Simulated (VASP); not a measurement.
# Counting the atoms in a cell of ScAl₃

ScAl₃ in the cubic space group Pm3̄m, a = 4.033 Å. The picture shows the structure after relaxing cell and atoms with LDA in VASP.

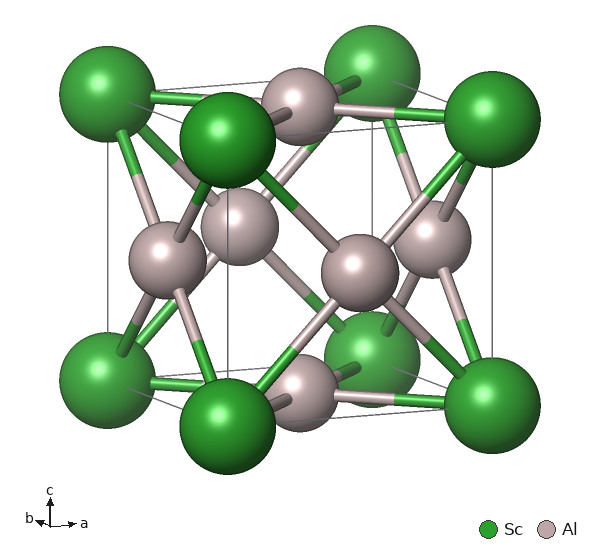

An atom on a face belongs half to this cell, one on an edge a quarter and one at a corner an eighth, since the neighbouring cells share it. That gives:

| element | place | drawn | share of each | atoms |
| --- | --- | --- | --- | --- |
| Sc | at a corner | 8 | 1/8 | 1 |
| Al | on a face | 6 | 1/2 | 3 |

So the cell holds 1 Sc and 3 Al, which is one formula unit of ScAl₃.

Its volume is 65.60 Å³ and the atoms in it weigh 125.90 u, so the density is 125.90 × 1.6605 / 65.60 = 3.19 g/cm³.

Cost of the run (VASP, cell relaxation, LDA, ScAl3, 4 atoms, k-mesh 10×10×10, cutoff 450 eV): 28 s of wall time on 4 MPI ranks of AMD EPYC 7R43 (Zen 3), shared host.
